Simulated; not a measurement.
# CH₃FInNS: single points with varied inputs, part 2 of 2

Gaussian basis; the settings change from run to run. The steps go on from the part before.

**7. PBEsol/def2-SVP**

This run has charge +1, multiplicity 2.

in.yaml reads:

```yaml
crystal:
  periodic: [false, false, false]
  atoms:
    - {symbol: C, position_ang: [-1.787000, -0.106494, 0.660146]}
    - {symbol: N, position_ang: [-1.081448, -0.164710, -0.385329]}
    - {symbol: In, position_ang: [0.947848, 0.087617, -0.109336]}
    - {symbol: F, position_ang: [1.378149, 0.376755, 1.782904]}
    - {symbol: S, position_ang: [2.803446, 0.099829, -1.557253]}
    - {symbol: H, position_ang: [-2.875018, -0.234977, 0.565794]}
    - {symbol: H, position_ang: [-1.423348, 0.063249, 1.683272]}
    - {symbol: H, position_ang: [2.037372, -0.121269, -2.640208]}
basis:
  gaussian: {orbitals: def2-SVP}
total_charge: 1
magnetization: {spin_polarized: true, initial_magnetization: 1}
hamiltonian: {xc: {name: PBEsol}}
output: {forces: true}
```

Started as:

```
$ dft run in.yaml --threads 4 --pin off --events-out ev --progress --plain --max-ram 10444MiB
```

Standard output, shortened:

```text
Functional definition: PBEsol
  name "PBEsol"
  cite "Perdew et al., Phys. Rev. Lett. 100, 136406 (2008) doi:10.1103/PhysRevLett.100.136406"
  cite "Perdew, Burke & Ernzerhof, Phys. Rev. Lett. 77, 3865 (1996) doi:10.1103/PhysRevLett.77.3865"
  parent pbesol
[...]
1173 factors; their error is unknown
[...]
mean field -21234.51220697 eV, -780.3539303370 hartree, gradient 2.6e-5 eV, S^2 0.756635; 6 other end points of the search recorded, 0 dependent functions left out
[...]
reference -21234.51225387 eV, -780.3539320605 hartree; 31, 30 occupied and 70, 71 virtual orbitals, 1173 factors
Total energy: -21234.51225387 eV, -780.3539320605 hartree
Atom 0 at    -1.787000    -0.106494     0.660146 Å, force    -0.060966    -0.198406    -1.471348 eV/Å
Atom 1 at    -1.081448    -0.164710    -0.385329 Å, force    -0.874544    -0.036109     1.227918 eV/Å
Atom 2 at     0.947848     0.087617    -0.109336 Å, force     1.585849     0.287569     0.234733 eV/Å
Atom 3 at     1.378149     0.376755     1.782904 Å, force    -0.463060    -0.027258    -0.266843 eV/Å
Atom 4 at     2.803446     0.099829    -1.557253 Å, force     0.585827    -0.037627     0.216429 eV/Å
Atom 5 at    -2.875018    -0.234977     0.565794 Å, force    -0.861619    -0.024172    -0.038897 eV/Å
Atom 6 at    -1.423348     0.063249     1.683272 Å, force     0.426354     0.064167     0.741680 eV/Å
Atom 7 at     2.037372    -0.121269    -2.640208 Å, force    -0.337842    -0.028165    -0.643671 eV/Å
Dipole moment:    -1.057503    -0.142351    -0.372403 e Å
```

Wall time 4.6 s (4 threads of Arm Neoverse V1, shared host); peak memory 0.45 GiB.

Largest force 1.629 eV/Å, ⟨S²⟩ 0.757.

**8. PBE-QIDH/def2-SVP**

Options: multiplicity 3, high accuracy.

Edit in.yaml of step 7 so:

```diff
@@ -13,5 +13,5 @@
   gaussian: {orbitals: def2-SVP}
-total_charge: 1
-magnetization: {spin_polarized: true, initial_magnetization: 1}
-hamiltonian: {xc: {name: PBEsol}}
+magnetization: {spin_polarized: true, initial_magnetization: 2}
+hamiltonian: {xc: {name: PBE-QIDH}}
+accuracy: high
 output: {forces: true}
```

The command is unchanged.

Standard output, shortened:

```text
Functional definition: PBE-QIDH
  name "PBE-QIDH"
  cite "Brémond, Sancho-García, Pérez-Jiménez & Adamo, J. Chem. Phys. 141, 031101 (2014) doi:10.1063/1.4890314"
  cite "Perdew, Burke & Ernzerhof, Phys. Rev. Lett. 77, 3865 (1996) doi:10.1103/PhysRevLett.77.3865"
[...]
2335 factors; integrals over basis functions are off by at most 9.8e-9 eV
[...]
mean field -21263.00945019 eV, -781.4011847089 hartree, gradient 5.8e-8 eV, S^2 2.010955; 4 other end points of the search recorded, 0 dependent functions left out
12 core orbitals not correlated: weight in the atoms' cores, before any rotation towards them, 1.000 or more for the frozen orbitals, at most 0.000 for the correlated occupied ones
reference -21263.00945156 eV, -781.4011847594 hartree; 20, 18 occupied and 69, 71 virtual orbitals, 2335 factors
second order -20.48327967 eV of doubles, -0.00000000 eV of singles
[...]
Total energy: -21269.83721145 eV, -781.6521003073 hartree
Atom 0 at    -1.787000    -0.106494     0.660146 Å, force    -4.395239    -0.040100     3.363018 eV/Å
Atom 1 at    -1.081448    -0.164710    -0.385329 Å, force     4.282681     0.150565    -2.404449 eV/Å
Atom 2 at     0.947848     0.087617    -0.109336 Å, force    -0.090457    -0.047138    -0.295372 eV/Å
Atom 3 at     1.378149     0.376755     1.782904 Å, force    -0.283987    -0.067373    -0.286942 eV/Å
Atom 4 at     2.803446     0.099829    -1.557253 Å, force     0.015273    -0.027153    -0.224524 eV/Å
Atom 5 at    -2.875018    -0.234977     0.565794 Å, force     0.113736     0.026822     0.115061 eV/Å
Atom 6 at    -1.423348     0.063249     1.683272 Å, force     0.305356    -0.002454    -0.276261 eV/Å
Atom 7 at     2.037372    -0.121269    -2.640208 Å, force     0.052637     0.006831     0.009468 eV/Å
Dipole moment:    -0.197004    -0.083834    -0.487668 e Å
```

It took 30 s on 4 threads of Arm Neoverse V1, shared host; peak memory 0.93 GiB.

Largest force 5.534 eV/Å, dipole 2.56 D, ⟨S²⟩ 2.011.

**9. MP2/STO-3G**

Set apart from the defaults: multiplicity 3.

Edit in.yaml of step 8 so:

```diff
@@ -12,6 +12,6 @@
 basis:
-  gaussian: {orbitals: def2-SVP}
+  gaussian: {orbitals: STO-3G}
 magnetization: {spin_polarized: true, initial_magnetization: 2}
-hamiltonian: {xc: {name: PBE-QIDH}}
-accuracy: high
+hamiltonian: {xc: {name: HF}}
+correlation: {method: mp2}
 output: {forces: true}
```

Same command.

Standard output, shortened:

```text
Functional definition: HF
  name "HF"
  cite "Fock, Z. Phys. 61, 126 (1930) doi:10.1007/BF01340294"
  parent pbe
[...]
718 factors; integrals over basis functions are off by at most 4.0e-5 eV
[...]
mean field -170531.10623167 eV, -6266.9025638785 hartree, gradient 4.1e-6 eV, S^2 2.009189; 7 other end points of the search recorded, 0 dependent functions left out
26 core orbitals not correlated: weight in the atoms' cores, before any rotation towards them, 1.000 or more for the frozen orbitals, at most 0.000 for the correlated occupied ones
reference -170531.10623167 eV, -6266.9025638785 hartree; 20, 18 occupied and 8, 10 virtual orbitals, 718 factors
second order -3.78191999 eV of doubles, -0.00000000 eV of singles
[...]
Total energy: -170534.88815166 eV, -6267.0415468747 hartree
Atom 0 at    -1.787000    -0.106494     0.660146 Å, force    -8.020723     0.170507     8.042981 eV/Å
Atom 1 at    -1.081448    -0.164710    -0.385329 Å, force     9.824932     0.186041    -6.763077 eV/Å
Atom 2 at     0.947848     0.087617    -0.109336 Å, force    -1.031654    -0.083922     0.201535 eV/Å
Atom 3 at     1.378149     0.376755     1.782904 Å, force    -0.546266    -0.248900    -1.481815 eV/Å
Atom 4 at     2.803446     0.099829    -1.557253 Å, force    -0.667147    -0.014537     0.440918 eV/Å
Atom 5 at    -2.875018    -0.234977     0.565794 Å, force     0.146264     0.039747     0.189276 eV/Å
Atom 6 at    -1.423348     0.063249     1.683272 Å, force     0.325810    -0.013380    -0.379109 eV/Å
Atom 7 at     2.037372    -0.121269    -2.640208 Å, force    -0.031216    -0.035555    -0.250709 eV/Å
Dipole moment:     0.078438    -0.027965    -0.283038 e Å
```

Run time: 3.4 s. Hardware: 4 threads of Arm Neoverse V1, shared host; peak memory 0.45 GiB.

Largest force 11.929 eV/Å, dipole 1.42 D, ⟨S²⟩ 2.009.

**10. wB97M-V/def2-TZVPD**

This run has a point charge of 1.00 e beside it.

Edit in.yaml of step 9 so:

```diff
@@ -12,6 +12,4 @@
 basis:
-  gaussian: {orbitals: STO-3G}
-magnetization: {spin_polarized: true, initial_magnetization: 2}
-hamiltonian: {xc: {name: HF}}
-correlation: {method: mp2}
+  gaussian: {orbitals: def2-TZVPD, point_charges: [{charge: 1.00, position_ang: [6.018, 0.767, 0.439]}]}
+hamiltonian: {xc: {name: wB97M-V}}
 output: {forces: true}
```

Launched as before.

Standard output, shortened:

```text
Functional definition: wB97M-V
  name "wB97M-V"
  cite "Mardirossian & Head-Gordon, J. Chem. Phys. 144, 214110 (2016) doi:10.1063/1.4952647"
  cite "Becke, J. Chem. Phys. 107, 8554 (1997) doi:10.1063/1.475007"
  cite "Vydrov & Van Voorhis, J. Chem. Phys. 133, 244103 (2010) doi:10.1063/1.3521275"
  # Of w^i u^j: cxij and so on, Table III.
[...]
  gx(w, u) = 1 - cx + cx01*u + cx10*w
  gss(w, u) = css00 + css04*u^4 + css10*w + css20*w^2 + css43*w^4*u^3
  gos(w, u) = cos00 + cos10*w + (cos20 + cos21*u)*w^2 + (cos60 + cos61*u)*w^6
[...]
      + integral(e_c_pw_mod_opposite_spin*gos(b97_w_opposite, b97_u_opposite)) + vv10(b, c)
1477 factors; their error is unknown
433 factors; integrals over basis functions are off by at most 3.6e-5 eV
[...]
mean field -21302.35069482 eV, -782.8469487828 hartree, gradient 5.6e-5 eV, S^2 0.000000; 0 other end points of the search recorded, 0 dependent functions left out
[...]
reference -21302.35077474 eV, -782.8469517198 hartree; 31, 31 occupied and 212, 212 virtual orbitals, 1477 factors
Total energy: -21302.35077474 eV, -782.8469517198 hartree
Atom 0 at    -1.787000    -0.106494     0.660146 Å, force    -0.228989     0.016262     0.319111 eV/Å
Atom 1 at    -1.081448    -0.164710    -0.385329 Å, force     0.390098     0.012762    -0.228824 eV/Å
Atom 2 at     0.947848     0.087617    -0.109336 Å, force    -0.842713    -0.088861     0.045285 eV/Å
Atom 3 at     1.378149     0.376755     1.782904 Å, force     0.361943     0.046391     0.028912 eV/Å
Atom 4 at     2.803446     0.099829    -1.557253 Å, force     0.148564     0.021171     0.059931 eV/Å
Atom 5 at    -2.875018    -0.234977     0.565794 Å, force     0.159132     0.013100    -0.030562 eV/Å
Atom 6 at    -1.423348     0.063249     1.683272 Å, force    -0.015816    -0.015612    -0.107975 eV/Å
Atom 7 at     2.037372    -0.121269    -2.640208 Å, force     0.198080     0.026360    -0.004413 eV/Å
Dipole moment:    -0.833051    -0.133966    -0.303272 e Å
```

Wall time 16 s (4 threads of Arm Neoverse V1, shared host); peak memory 1 GiB.

Largest force 0.849 eV/Å, dipole 4.31 D.

**11. All runs side by side**

| level | charge | multiplicity | geometry | functions | energy (eV) | time |
| --- | --- | --- | --- | --- | --- | --- |
| revPBE/def2-mTZVP | 0 | 1 | shaken | 124 | -21302.470 | 1.3 s |
| revPBE/def2-SVP | 0 | 1 | relaxed | 101 | -21292.819 | 3.8 s |
| r2SCAN/def2-TZVP | 0 | 1 | relaxed | 198 | -21333.987 | 9 s |
| CAM-B3LYP/def2-TZVPD | 1 | 2 | relaxed | 243 | -21294.380 | 29 s |
| B2PLYP/def2-mTZVPP | 0 | 1 | relaxed | 145 | -21290.343 | 7.5 s |
| PBEsol/def2-SVP | 1 | 2 | relaxed | 101 | -21234.512 | 4.6 s |
| PBE-QIDH/def2-SVP | 0 | 3 | relaxed | 101 | -21269.837 | 30 s |
| MP2/STO-3G | 0 | 3 | relaxed | 54 | -170534.888 | 3.4 s |
| wB97M-V/def2-TZVPD | 0 | 1 | relaxed, point charge | 243 | -21302.351 | 16 s |

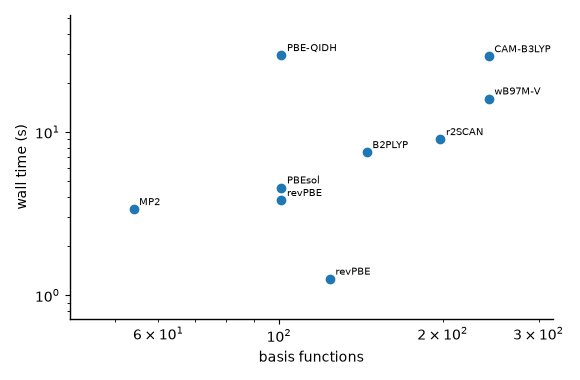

Wall time against the number of basis functions (shared host).

**12. Outcome**

This closing draws on all 2 parts.

| quantity | value |
| --- | --- |
| runs | 9 |
| quickest | revPBE/def2-mTZVP, 1.3 s |
| slowest | PBE-QIDH/def2-SVP, 30 s |
| spread of total energies, same state and geometry | 43.6 eV |
| dipole, same state and geometry | 2.12 to 2.14 D |

What this shows: Run time spans a factor of 23, from revPBE/def2-mTZVP to PBE-QIDH/def2-SVP. The jobs differ in tasks and options as well as level. The totals spread over 44 eV; they can't be compared across methods or bases. Some of these runs are scalar-relativistic and others not, which shifts the totals of all-electron atoms past neon by several eV an atom and more; core potentials, where a basis has them, take the core out of the total altogether. At the PBE0-D4/def2-TZVP geometry and in the same state, the sound runs without point charges leave forces up to 1.37 eV/Å (revPBE/def2-SVP).
